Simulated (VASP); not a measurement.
# Geometry relaxation of YS (part 1 of 2)

- system: YS (Fm-3m, 2 atoms in the cell)
- method: Kohn-Sham DFT of a periodic cell, PBEsol, VASP PAW PBE potentials, recommended, no spin polarisation (VASP 6.6.1)

The structure derives from an entry of the Crystallography Open Database.

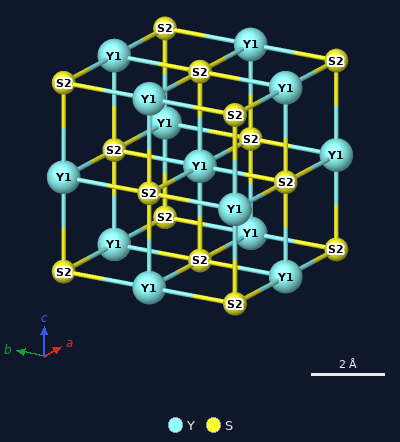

**Figure 1.** The input geometry (ball-and-stick view of the cell 4 times as large as that of the calculation, set on its symmetry axes, seen at an oblique angle; atoms are numbered from 1 in the order of the input). An atom can appear more than once, as a periodic image.

INCAR:
```
PREC = Accurate ; ENCUT = 520
EDIFF = 1E-7 ; ISMEAR = 0
SIGMA = 1.0 ; LREAL = False
LASPH = True ; NELM = 100
ALGO = Fast ; ISIF = 3
LWAVE = False ; LCHARG = False
GGA = PS ; IBRION = 2
NSW = 80 ; EDIFFG = -0.002
```

KPOINTS:
```
regular mesh
0
Gamma
  10 10 10
```

POSCAR:
```
YS
1.0
    0.0000000000      2.7436500000      2.7436500000
    2.7436500000      0.0000000000      2.7436500000
    2.7436500000      2.7436500000      0.0000000000
Y S
1 1
Direct
    0.5000000000      0.5000000000      0.5000000000
    0.0000000000      0.0000000000      0.0000000000
```

Machine: 1 thread of Intel Xeon @ 2.50GHz (Skylake/Cascade Lake), 64 GiB of memory available, shared host.

Launched with:
```bash
cat potpaw_PBE.64/Y_sv/POTCAR potpaw_PBE.64/S/POTCAR > POTCAR
mpirun -np 1 vasp_std > vasp.out
```

OSZICAR:
```
N       E                     dE             d eps       ncg     rms          rms(c)
DAV:   1     0.568250599662E+02    0.56825E+02   -0.83111E+03  1128   0.128E+03
DAV:   2    -0.123198464379E+02   -0.69145E+02   -0.65477E+02  1508   0.244E+02
DAV:   3    -0.163193319118E+02   -0.39995E+01   -0.39438E+01  1724   0.464E+01
DAV:   4    -0.164295927638E+02   -0.11026E+00   -0.10847E+00  1556   0.695E+00
DAV:   5    -0.164337986738E+02   -0.42059E-02   -0.41985E-02  1556   0.103E+00    0.269E+01
RMM:   6    -0.157233857679E+02    0.71041E+00   -0.14376E+00  1213   0.631E+00    0.188E+01
RMM:   7    -0.157315061340E+02   -0.81204E-02   -0.17716E+00  1361   0.699E+00    0.631E+00
RMM:   8    -0.156984755936E+02    0.33031E-01   -0.67297E-01  1211   0.463E+00    0.185E+00
RMM:   9    -0.156789405422E+02    0.19535E-01   -0.10895E-01  1338   0.191E+00    0.446E-01
RMM:  10    -0.156828710830E+02   -0.39305E-02   -0.34703E-02  1601   0.810E-01    0.778E-01
RMM:  11    -0.156841289843E+02   -0.12579E-02   -0.11530E-02  1588   0.440E-01    0.472E-01
RMM:  12    -0.156834953553E+02    0.63363E-03   -0.27182E-03  1506   0.310E-01    0.368E-01
RMM:  13    -0.156835300369E+02   -0.34682E-04   -0.10595E-03  1696   0.155E-01    0.364E-01
RMM:  14    -0.156835384226E+02   -0.83858E-05   -0.31083E-04  1760   0.655E-02    0.367E-01
RMM:  15    -0.156834310683E+02    0.10735E-03   -0.15989E-04  1563   0.615E-02    0.346E-01
RMM:  16    -0.156840748783E+02   -0.64381E-03   -0.38246E-04  1627   0.151E-01    0.477E-01
RMM:  17    -0.156825338196E+02    0.15411E-02   -0.29276E-03  1937   0.423E-01    0.141E-01
RMM:  18    -0.156824298828E+02    0.10394E-03   -0.11746E-03  1764   0.209E-01    0.103E-01
RMM:  19    -0.156824370343E+02   -0.71514E-05   -0.13703E-04  1433   0.748E-02    0.728E-02
RMM:  20    -0.156824482252E+02   -0.11191E-04   -0.66427E-05  1353   0.675E-02    0.298E-02
RMM:  21    -0.156824382402E+02    0.99851E-05   -0.43806E-05  1431   0.407E-02    0.271E-02
RMM:  22    -0.156824413248E+02   -0.30846E-05   -0.39554E-05  1481   0.331E-02    0.299E-02
RMM:  23    -0.156824406695E+02    0.65531E-06   -0.84708E-06  1366   0.147E-02    0.224E-02
RMM:  24    -0.156824405246E+02    0.14486E-06   -0.53541E-06  1238   0.795E-03    0.188E-02
RMM:  25    -0.156824401816E+02    0.34302E-06   -0.34218E-06  1115   0.674E-03    0.137E-02
RMM:  26    -0.156824400322E+02    0.14933E-06   -0.32378E-06   918   0.586E-03    0.877E-03
RMM:  27    -0.156824400396E+02   -0.73178E-08   -0.28428E-06   863   0.451E-03    0.567E-03
RMM:  28    -0.156824400639E+02   -0.24294E-07   -0.29422E-06   909   0.488E-03    0.172E-03
RMM:  29    -0.156824402087E+02   -0.14487E-06   -0.26423E-06   790   0.263E-03    0.758E-04
RMM:  30    -0.156824403873E+02   -0.17863E-06   -0.26694E-06   673   0.213E-03    0.407E-04
RMM:  31    -0.156824405609E+02   -0.17356E-06   -0.24918E-06   546   0.156E-03    0.304E-04
RMM:  32    -0.156824407415E+02   -0.18063E-06   -0.24714E-06   493   0.145E-03    0.284E-04
RMM:  33    -0.156824409116E+02   -0.17004E-06   -0.23648E-06   455   0.129E-03    0.300E-04
RMM:  34    -0.156824410726E+02   -0.16101E-06   -0.22702E-06   427   0.122E-03    0.322E-04
RMM:  35    -0.156824412295E+02   -0.15695E-06   -0.22191E-06   418   0.118E-03    0.331E-04
RMM:  36    -0.156824413746E+02   -0.14509E-06   -0.20937E-06   413   0.114E-03    0.321E-04
RMM:  37    -0.156824415152E+02   -0.14057E-06   -0.20584E-06   411   0.113E-03    0.355E-04
RMM:  38    -0.156824416434E+02   -0.12821E-06   -0.19241E-06   378   0.105E-03    0.392E-04
RMM:  39    -0.156824417688E+02   -0.12540E-06   -0.19018E-06   400   0.109E-03    0.398E-04
RMM:  40    -0.156824418823E+02   -0.11351E-06   -0.17783E-06   367   0.103E-03    0.431E-04
RMM:  41    -0.156824419952E+02   -0.11288E-06   -0.17693E-06   364   0.101E-03    0.477E-04
RMM:  42    -0.156824420974E+02   -0.10220E-06   -0.16411E-06   341   0.989E-04    0.435E-04
RMM:  43    -0.156824422010E+02   -0.10365E-06   -0.16467E-06   360   0.992E-04    0.369E-04
RMM:  44    -0.156824422912E+02   -0.90131E-07   -0.15293E-06   321   0.986E-04    0.379E-04
RMM:  45    -0.156824423831E+02   -0.91885E-07   -0.15551E-06   331   0.976E-04    0.402E-04
RMM:  46    -0.156824424655E+02   -0.82389E-07   -0.14412E-06   334   0.954E-04    0.410E-04
RMM:  47    -0.156824425486E+02   -0.83142E-07   -0.14656E-06   329   0.968E-04    0.440E-04
RMM:  48    -0.156824426232E+02   -0.74555E-07   -0.13702E-06   316   0.949E-04    0.459E-04
RMM:  49    -0.156824426991E+02   -0.75902E-07   -0.13918E-06   333   0.952E-04    0.466E-04
RMM:  50    -0.156824427673E+02   -0.68286E-07   -0.13063E-06   308   0.950E-04    0.437E-04
RMM:  51    -0.156824428401E+02   -0.72739E-07   -0.13437E-06   341   0.949E-04    0.441E-04
RMM:  52    -0.156824429039E+02   -0.63837E-07   -0.12621E-06   321   0.945E-04    0.392E-04
RMM:  53    -0.156824429707E+02   -0.66802E-07   -0.12875E-06   346   0.972E-04    0.363E-04
RMM:  54    -0.156824430308E+02   -0.60084E-07   -0.12328E-06   321   0.951E-04    0.361E-04
RMM:  55    -0.156824430931E+02   -0.62324E-07   -0.12566E-06   354   0.960E-04    0.337E-04
RMM:  56    -0.156824431522E+02   -0.59123E-07   -0.12120E-06   356   0.970E-04    0.317E-04
RMM:  57    -0.156824432129E+02   -0.60620E-07   -0.12371E-06   313   0.933E-04    0.323E-04
RMM:  58    -0.156824432734E+02   -0.60493E-07   -0.12255E-06   325   0.931E-04    0.330E-04
RMM:  59    -0.156824433318E+02   -0.58462E-07   -0.12271E-06   306   0.936E-04    0.371E-04
RMM:  60    -0.156824433817E+02   -0.49859E-07   -0.11309E-06   316   0.931E-04    0.416E-04
RMM:  61    -0.156824434349E+02   -0.53237E-07   -0.11553E-06   331   0.946E-04    0.380E-04
RMM:  62    -0.156824434829E+02   -0.47958E-07   -0.11127E-06   309   0.949E-04    0.259E-04
RMM:  63    -0.156824435329E+02   -0.50037E-07   -0.11317E-06   395   0.989E-04    0.162E-04
RMM:  64    -0.156824435804E+02   -0.47474E-07   -0.11052E-06   311   0.917E-04    0.923E-05
RMM:  65    -0.156824436280E+02   -0.47602E-07   -0.11128E-06   313   0.915E-04    0.866E-05
RMM:  66    -0.156824436727E+02   -0.44693E-07   -0.10955E-06   306   0.904E-04    0.815E-05
RMM:  67    -0.156824437186E+02   -0.45902E-07   -0.11046E-06   327   0.901E-04    0.668E-05
RMM:  68    -0.156824437641E+02   -0.45508E-07   -0.10906E-06   306   0.904E-04    0.489E-05
RMM:  69    -0.156824438101E+02   -0.45957E-07   -0.10898E-06   308   0.896E-04    0.358E-05
RMM:  70    -0.156824438546E+02   -0.44587E-07   -0.10848E-06   316   0.903E-04    0.270E-05
RMM:  71    -0.156824439000E+02   -0.45372E-07   -0.10844E-06   305   0.902E-04    0.170E-05
RMM:  72    -0.156824439427E+02   -0.42708E-07   -0.10754E-06   305   0.907E-04    0.160E-05
RMM:  73    -0.156824439887E+02   -0.45992E-07   -0.10891E-06   321   0.909E-04    0.236E-05
RMM:  74    -0.156824440314E+02   -0.42673E-07   -0.10698E-06   299   0.896E-04    0.244E-05
RMM:  75    -0.156824440759E+02   -0.44471E-07   -0.10782E-06   311   0.905E-04    0.281E-05
RMM:  76    -0.156824441189E+02   -0.43017E-07   -0.10709E-06   301   0.899E-04    0.252E-05
RMM:  77    -0.156824441624E+02   -0.43495E-07   -0.10790E-06   315   0.906E-04    0.313E-05
RMM:  78    -0.156824442059E+02   -0.43550E-07   -0.10688E-06   305   0.894E-04    0.340E-05
RMM:  79    -0.156824442483E+02   -0.42379E-07   -0.10645E-06   298   0.895E-04    0.395E-05
RMM:  80    -0.156824442919E+02   -0.43560E-07   -0.10751E-06   310   0.904E-04    0.428E-05
RMM:  81    -0.156824443340E+02   -0.42171E-07   -0.10678E-06   309   0.903E-04    0.438E-05
RMM:  82    -0.156824443777E+02   -0.43681E-07   -0.10701E-06   315   0.898E-04    0.508E-05
RMM:  83    -0.156824444203E+02   -0.42543E-07   -0.10732E-06   310   0.895E-04    0.527E-05
RMM:  84    -0.156824444628E+02   -0.42555E-07   -0.10661E-06   303   0.890E-04    0.577E-05
RMM:  85    -0.156824445057E+02   -0.42883E-07   -0.10650E-06   301   0.895E-04    0.581E-05
RMM:  86    -0.156824445480E+02   -0.42284E-07   -0.10713E-06   308   0.901E-04    0.517E-05
RMM:  87    -0.156824445913E+02   -0.43374E-07   -0.10671E-06   309   0.894E-04    0.541E-05
RMM:  88    -0.156824446329E+02   -0.41585E-07   -0.10643E-06   296   0.894E-04    0.563E-05
RMM:  89    -0.156824446764E+02   -0.43470E-07   -0.10755E-06   311   0.900E-04    0.621E-05
RMM:  90    -0.156824447180E+02   -0.41591E-07   -0.10651E-06   299   0.888E-04    0.643E-05
RMM:  91    -0.156824447602E+02   -0.42229E-07   -0.10630E-06   303   0.894E-04    0.639E-05
RMM:  92    -0.156824448027E+02   -0.42523E-07   -0.10726E-06   299   0.901E-04    0.675E-05
RMM:  93    -0.156824448449E+02   -0.42204E-07   -0.10676E-06   315   0.898E-04    0.679E-05
RMM:  94    -0.156824448875E+02   -0.42548E-07   -0.10692E-06   301   0.893E-04    0.703E-05
RMM:  95    -0.156824449294E+02   -0.41949E-07   -0.10649E-06   297   0.894E-04    0.732E-05
RMM:  96    -0.156824449724E+02   -0.42973E-07   -0.10754E-06   320   0.898E-04    0.748E-05
RMM:  97    -0.156824450141E+02   -0.41694E-07   -0.10605E-06   291   0.893E-04    0.778E-05
RMM:  98    -0.156824450563E+02   -0.42198E-07   -0.10779E-06   314   0.907E-04    0.851E-05
RMM:  99    -0.156824450987E+02   -0.42342E-07   -0.10687E-06   302   0.891E-04    0.831E-05
RMM: 100    -0.156824451407E+02   -0.42073E-07   -0.10673E-06   301   0.896E-04
   1 F= -.15682445E+02 E0= -.15478720E+02  d E =-.156824E+02
       N       E                     dE             d eps       ncg     rms          rms(c)
DAV:   1    -0.156952417318E+02   -0.12797E-01   -0.27368E-01  1540   0.422E+00    0.107E+00
RMM:   2    -0.156846880983E+02    0.10554E-01   -0.19305E-02  1186   0.125E+00    0.538E-01
RMM:   3    -0.156817585225E+02    0.29296E-02   -0.17191E-02  1270   0.105E+00    0.410E-01
RMM:   4    -0.156824276483E+02   -0.66913E-03   -0.51974E-03  1455   0.409E-01    0.772E-02
RMM:   5    -0.156825643957E+02   -0.13675E-03   -0.13627E-03  1512   0.214E-01    0.886E-02
RMM:   6    -0.156826374986E+02   -0.73103E-04   -0.28406E-04  1442   0.113E-01    0.435E-02
RMM:   7    -0.156826720928E+02   -0.34594E-04   -0.17591E-04  1657   0.659E-02    0.131E-02
RMM:   8    -0.156826806829E+02   -0.85901E-05   -0.88437E-05  1607   0.417E-02    0.104E-02
RMM:   9    -0.156826831896E+02   -0.25067E-05   -0.22072E-05  1632   0.201E-02    0.944E-03
RMM:  10    -0.156826852430E+02   -0.20534E-05   -0.86986E-06  1577   0.149E-02    0.520E-03
RMM:  11    -0.156826861296E+02   -0.88657E-06   -0.47581E-06  1460   0.955E-03    0.425E-03
RMM:  12    -0.156826863048E+02   -0.17520E-06   -0.29284E-06  1162   0.475E-03    0.238E-03
RMM:  13    -0.156826865014E+02   -0.19666E-06   -0.18346E-06   882   0.301E-03    0.284E-03
RMM:  14    -0.156826865213E+02   -0.19899E-07   -0.15526E-06   951   0.346E-03    0.293E-04
RMM:  15    -0.156826866031E+02   -0.81759E-07   -0.11129E-06   788   0.242E-03    0.229E-04
RMM:  16    -0.156826866867E+02   -0.83640E-07   -0.88083E-07   661   0.181E-03
   2 F= -.15682687E+02 E0= -.15481527E+02  d E =-.241546E-03
       N       E                     dE             d eps       ncg     rms          rms(c)
DAV:   1    -0.156852653242E+02   -0.25787E-02   -0.48354E-02  1492   0.177E+00    0.448E-01
RMM:   2    -0.156834026384E+02    0.18627E-02   -0.35171E-03  1196   0.535E-01    0.229E-01
RMM:   3    -0.156828881969E+02    0.51444E-03   -0.30872E-03  1259   0.444E-01    0.174E-01
RMM:   4    -0.156829969427E+02   -0.10875E-03   -0.91465E-04  1440   0.172E-01    0.321E-02
RMM:   5    -0.156830212493E+02   -0.24307E-04   -0.23842E-04  1501   0.903E-02    0.383E-02
RMM:   6    -0.156830306763E+02   -0.94270E-05   -0.43572E-05  1430   0.460E-02    0.189E-02
RMM:   7    -0.156830348982E+02   -0.42219E-05   -0.28106E-05  1613   0.275E-02    0.601E-03
RMM:   8    -0.156830355864E+02   -0.68820E-06   -0.12436E-05  1553   0.164E-02    0.419E-03
RMM:   9    -0.156830358916E+02   -0.30514E-06   -0.25646E-06  1382   0.780E-03    0.424E-03
RMM:  10    -0.156830362593E+02   -0.36770E-06   -0.13815E-06  1284   0.703E-03    0.916E-03
RMM:  11    -0.156830356606E+02    0.59867E-06   -0.10273E-06  1364   0.108E-02    0.220E-03
RMM:  12    -0.156830355818E+02    0.78772E-07   -0.35657E-07  1010   0.518E-03
   3 F= -.15683036E+02 E0= -.15480777E+02  d E =-.590441E-03
       N       E                     dE             d eps       ncg     rms          rms(c)
DAV:   1    -0.156830535346E+02   -0.17874E-04   -0.31449E-04  1596   0.139E-01    0.362E-02
RMM:   2    -0.156830424757E+02    0.11059E-04   -0.29763E-05  1191   0.428E-02    0.189E-02
RMM:   3    -0.156830399030E+02    0.25726E-05   -0.28563E-05  1284   0.364E-02    0.143E-02
RMM:   4    -0.156830402474E+02   -0.34437E-06   -0.83928E-06  1440   0.140E-02    0.248E-03
RMM:   5    -0.156830405920E+02   -0.34455E-06   -0.33272E-06  1255   0.739E-03    0.283E-03
RMM:   6    -0.156830406018E+02   -0.98780E-08   -0.10349E-06   920   0.382E-03    0.170E-03
RMM:   7    -0.156830405174E+02    0.84460E-07   -0.34961E-07   841   0.245E-03
   4 F= -.15683041E+02 E0= -.15480686E+02  d E =-.595377E-03
```

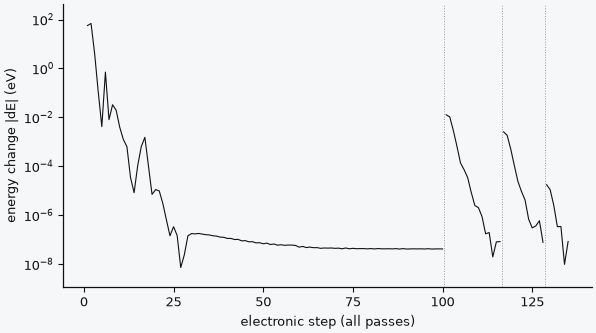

**Figure 2.** Convergence of the self-consistent field: energy change |dE| against the electronic step. Each stretch between dotted lines is the SCF of one geometry step of a relaxation. The 4 ionic steps take 7 to 100 electronic steps each. The density is held fixed in the first few steps, and dE rises again when its update begins.

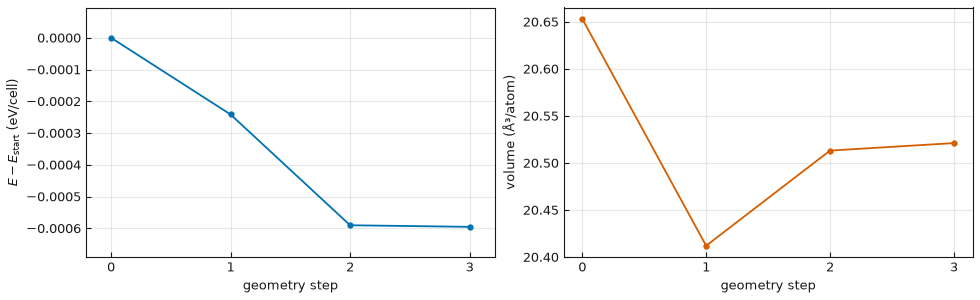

**Figure 3.** Progress of the relaxation, step by step (steps are counted from 0). The energy falls by 0.6 meV per cell of the calculation in 3 geometry steps. All forces vanish by symmetry, so only the cell relaxes. No atom moves by more than 0.005 Å relative to the cell. 

Parts of OUTCAR:
```
PREC = Accurate
   ENCUT = 520
   EDIFF = 1E-7
   ISMEAR = 0
   LREAL = False
   LASPH = True
   NELM = 100
   ISIF = 3
   GGA = PS
   IBRION = 2
   NSW = 80
   EDIFFG = -0.002

 ion  position               nearest neighbor table
   1  0.500  0.500  0.500-   2 2.74   2 2.74   2 2.74   2 2.74   2 2.74   2 2.74
   2  0.000  0.000  0.000-   1 2.74   1 2.74   1 2.74   1 2.74   1 2.74   1 2.74

  LATTYP: Found a face centered cubic cell.
 ALAT       =     5.4873000000

  Lattice vectors:

 A1 = (   0.0000000000,   2.7436500000,   2.7436500000)
 A2 = (   2.7436500000,   0.0000000000,   2.7436500000)
 A3 = (   2.7436500000,   2.7436500000,   0.0000000000)

Analysis of symmetry for initial positions (statically):
=====================================================================
 Subroutine PRICEL returns:
 Original cell was already a primitive cell.

 Routine SETGRP: Setting up the symmetry group for a
 face centered cubic supercell.

 Subroutine GETGRP returns: Found 48 space group operations
 (whereof 48 operations were pure point group operations)
 out of a pool of 48 trial point group operations.

The static configuration has the point symmetry O_h .

Analysis of symmetry for dynamics (positions and initial velocities):
=====================================================================
 Subroutine PRICEL returns:
 Original cell was already a primitive cell.

 Routine SETGRP: Setting up the symmetry group for a
 face centered cubic supercell.

 Subroutine GETGRP returns: Found 48 space group operations
 (whereof 48 operations were pure point group operations)
 out of a pool of 48 trial point group operations.

The dynamic configuration has the point symmetry O_h .

 Subroutine INISYM returns: Found 48 space group operations
 (whereof 48 operations are pure point group operations),
 and found     1 'primitive' translations

----------------------------------------------------------------------------------------

                                     Primitive cell

  volume of cell :      41.3063

  direct lattice vectors                    reciprocal lattice vectors
     0.000000000  2.743650000  2.743650000    -0.182238988  0.182238988  0.182238988
     2.743650000  0.000000000  2.743650000     0.182238988 -0.182238988  0.182238988
     2.743650000  2.743650000  0.000000000     0.182238988  0.182238988 -0.182238988

  length of vectors
     3.880107040  3.880107040  3.880107040     0.315647187  0.315647187  0.315647187

  position of ions in fractional coordinates (direct lattice)
     0.500000000  0.500000000  0.500000000
     0.000000000  0.000000000  0.000000000

  ion indices of the primitive-cell ions
   primitive index   ion index
                 1           1
                 2           2

----------------------------------------------------------------------------------------

 KPOINTS: regular mesh

Automatic generation of k-mesh.
 Grid dimensions read from file:
 generate k-points for:   10   10   10

 Generating k-lattice:

  Cartesian coordinates                     Fractional coordinates (reciprocal lattice)
    -0.018223899  0.018223899  0.018223899     0.100000000  0.000000000  0.000000000
     0.018223899 -0.018223899  0.018223899     0.000000000  0.100000000  0.000000000
     0.018223899  0.018223899 -0.018223899     0.000000000  0.000000000  0.100000000

  Length of vectors
     0.031564719  0.031564719  0.031564719

  Shift w.r.t. Gamma in fractional coordinates (k-lattice)
     0.000000000  0.000000000  0.000000000

 Subroutine IBZKPT returns following result:
 ===========================================

 Found     47 irreducible k-points:
```

Run time: the PBEsol cell relaxation behind this (2 atoms in its input) took 3.9 min on one MPI rank of Intel Xeon Platinum 8259CL (Skylake/Cascade Lake). The machine was shared, so the time is rough.
